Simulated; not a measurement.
# B on Zr (100), part 3 of 3

This session takes Zr and sets out to find where and how strongly B adsorbs.

DFT PBEsol, scalar-relativistic, plane waves, PAW.

## 4. Start: B, hollow over Zr

input.yaml

```yaml
crystal:
  lattice:
    - [3.5210548567, 0.0, 0.0]
    - [0.0, 3.5210548567, 0.0]
    - [0.0, 0.0, 26.0421097133]
  atoms:
    - { symbol: Zr, position: [0.5, 0.5, 0.3263944471] }
    - { symbol: Zr, position: [0.0, 0.0, 0.3939975502] }
    - { symbol: Zr, position: [0.5, 0.5, 0.4604863381] }
    - { symbol: Zr, position: [0.0, 0.0, 0.5271905631] }
    - { symbol: Zr, position: [0.5, 0.5, 0.5920664182] }
    - { symbol: B, position: [0.0, 0.0, 0.6273938172] }
basis:
  ecutwfc: 420
kpoints:
  mp_grid: { grid: [8, 8, 1] }
hamiltonian:
  xc: pbesol
scf:
  occupations: { method: gaussian, width: 0.1 }
output:
  forces: true
  eigenvalues: true
relax:
  adjacent_minimum: "off"
  f_tol: 0.03
  max_steps: 70
  constraints: [{ sites: [0, 1] }]
efield:
  axis: 3
  dipole_correction: true
```

The log of the run:

```text
[... 95 lines left out ...]
SCF 6 converged in 6 iterations: F = -20793.554443 eV  dr2 = 6.98e-8
relax step   6: F+E_penalty+E_count = -20793.55444323 eV  Δ(F+E_penalty+E_count) = -3.161e-4 eV  max|allowed force component| = 1.172e-2 eV/Å  Δτ_max = 0.0140 Å  (6 SCF iters, accepted)
SCF converged after 6 iterations
Free energy (F): -20793.554443 eV
Harris-Foulkes:  -20793.554443 eV  (|F-HF|=2.56e-8)
Internal energy: -20793.521186 eV  (E = F + TS)
E sigma→0 (E₀):  -20793.537814 eV
Entropy (-TS):   -0.033258 eV (-5.543 meV/atom)
Fermi energy:    2.741674 eV
Dipole field:    D = -0.047133 V/Å  (p = -0.084097 e·Å, saw-weighted, corrected)
Work function:   Φ+ = 4.5030 eV   Φ− = 3.2755 eV
Levels:          The Fermi level and band energies are counted from a zero that moves with the ramp; work functions are not
--- Per-component energies (eV) ---
  E_band       = -1145.150774
  E_kinetic    = 1702.246384
  E_local      = -53707.597476  (includes V_loc(G=0)·N_el)
  E_nonlocal   = 424.298417
  E_hartree    = 25914.829923
  E_xc         = -828.285148
  E_vxc        = -981.911567  (∫ρ·V_xc dr)
  E_paw        = -14576.538115  (= ΣΔE_a)
  E_vpaw       = -411.583168  (= ΣTr[D̂ρ^β])
  E_aug_tail   = 0.000115  (compensation charges beyond the density's cutoff)
  E_efield     = 0.001982  (sawtooth field / dipole correction)
  E_vefield    = -0.299775  (∫n·V_field dr)
  E_ewald      = 20276.679419
  E_core_change = 0.843313  (= ΣΔE_core)
  E_smearing   = -0.033258  (= −TS)
  E_closure    = -0.000000  (closes the sum)
  Σ components = -20793.554443   (vs F -20793.554443, Δ=0.00e0)
--- Forces (eV/Å), atoms counted from 1 ---
  atom   1  Zr     0.00000000    -0.00000000     0.50727513
  atom   2  Zr    -0.00000000    -0.00000000    -0.50860316
  atom   3  Zr    -0.00000000     0.00000000    -0.00620208
  atom   4  Zr     0.00000000     0.00000000     0.01171739
  atom   5  Zr     0.00000000     0.00000000     0.00691227
  atom   6  B     -0.00000000     0.00000000    -0.01105747
  max |Σ_I F_I| component: 4.21e-5 eV/Å
--- Band table (eV; the first three rows and the last of 15) ---
  k-point 0: bands = ["-46.2241", "-45.8955", "-45.6170", "-45.3197", "-45.1248", "-24.4015", "-24.1937", "-24.1577", "-24.1577", "-23.7726", "-23.7676", "-23.7676", "-23.6345", "-23.6345", "-23.5152", "-23.3612", "-23.3612", "-23.0953", "-22.9753", "-22.9753", "-4.3568", "-1.9750", "-0.5986", "0.3880", "0.4124", "0.6329", "1.4109", "2.0526", "2.3540", "3.0577", "3.4965", "3.4965", "3.6182", "3.9363", "3.9363", "4.2867", "4.4654", "4.5615"]
[... 3 lines left out ...]
--- Relaxed structure (6 steps of the walk, 6 accepted, 0 SCFs on fresh bases) ---
  F+E_penalty+E_count = -20793.55444323 eV   max|allowed force component| = 1.172e-2 eV/Å
  atoms:
    - { symbol: Zr, position: [0.49999999999999994, 0.49999999999999994, 0.3263944471] }
    - { symbol: Zr, position: [0.0, 0.0, 0.3939975502] }
    - { symbol: Zr, position: [0.49999999999999994, 0.49999999999999994, 0.46030420828003715] }
    - { symbol: Zr, position: [5.683610711971533e-18, -5.469752738224176e-34, 0.5311458015651657] }
    - { symbol: Zr, position: [0.49999999999999994, 0.49999999999999994, 0.6163680136409241] }
    - { symbol: B, position: [-1.1414564716980482e-17, 1.093950547644835e-34, 0.6194503939573367] }
```

It took 51 s on 1 thread of an x86-64 CPU, shared host; peak memory 0.56 GiB.

The relaxation lowered the energy by 1.191 eV over 6 steps; the largest move was 0.63 Å.

This gives work function 4.50 eV (top face), 3.28 eV (bottom face); dipole along +c -0.084 e·Å per cell.

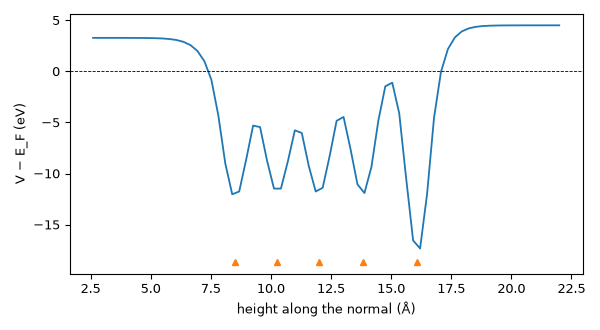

Plane-averaged electrostatic potential energy of an electron across the slab, counted from the Fermi level; triangles mark the atomic planes. The flat parts are the vacuum levels.

## 5. Adsorption of B: the sites compared

E_ads = E(slab + B) − E(slab) − E(free B), negative where bound. The free B was computed alone in a box, spin-polarised where it has unpaired electrons: -145.993 eV. Places are fractions of a and b; there is one adsorbate per 12.4 Å². Heights count from the highest slab atom, and bonded means within 1.25 times the sum of covalent radii.

```tsv
start	ends at	E_ads (eV)	height (Å)	shortest contact (Å)	Δφ, top (eV)	Δ dipole (e·Å)
top (Zr) at (0.50, 0.50)	(0.50, 0.50), 1 bonded	-2.46	2.30	B–Zr 2.30	+1.99	-0.136
bridge (Zr-Zr) at (0.00, 0.50)	(0.00, 0.50), 2 bonded	-4.19	1.36	B–Zr 2.23	+2.36	-0.165
hollow over Zr at (0.00, 0.00)	(0.00, 0.00), 5 bonded	-7.22	0.08	B–Zr 2.30	+1.19	-0.085
```

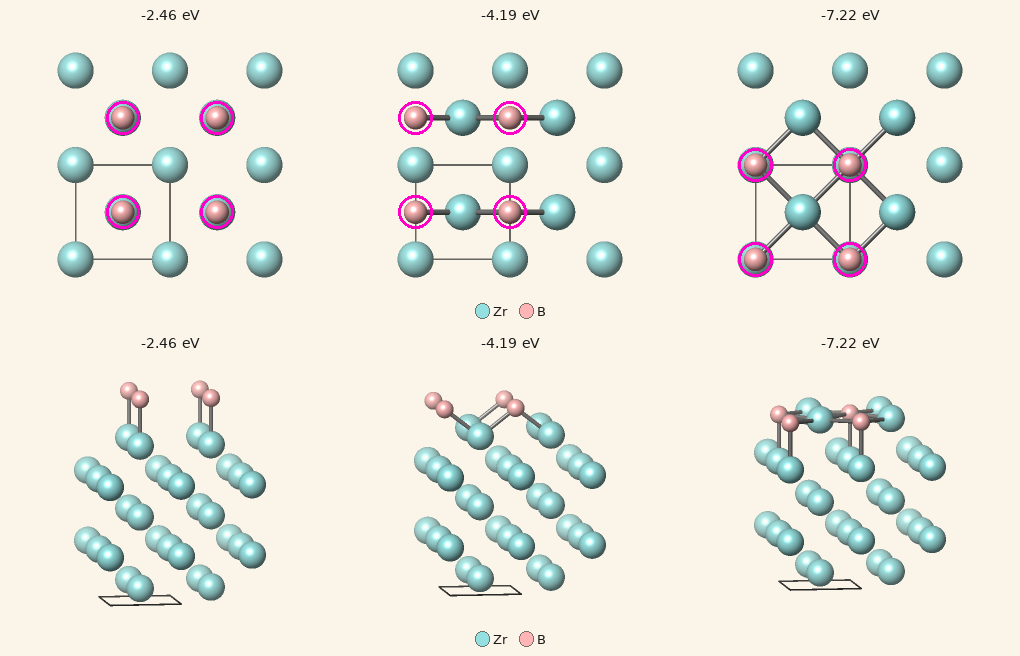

The relaxed ends in the table's order, from above (the anchoring atom ringed) and from the side. 2×2 surface cells are drawn, with atoms on the cell's edges repeated; the outline under the slab is one cell, and the vacuum is left out.

## 6. Outcome

What follows sums up all 3 parts.

```
     quantity                                                                 value
B: lowest end  E_ads -7.22 eV, from the hollow over Zr start, 5 bonded, 0.08 Å high
```

What this shows: The strongest binding of B is 7.22 eV, a strong chemical bond when counted from the free atom, not from the element's molecule or solid; the ends span 4.76 eV. The surface itself gives way, with a slab atom moving 0.6 Å. It raises the work function by 1.19 eV, as a dipole layer with its negative end outwards does. The slab runs have no spin polarisation, while the free adsorbate has its spin; a moment that survived on the surface would lower E_ads. A start on a symmetric site keeps its symmetry, so an end may be a saddle point and not a minimum.
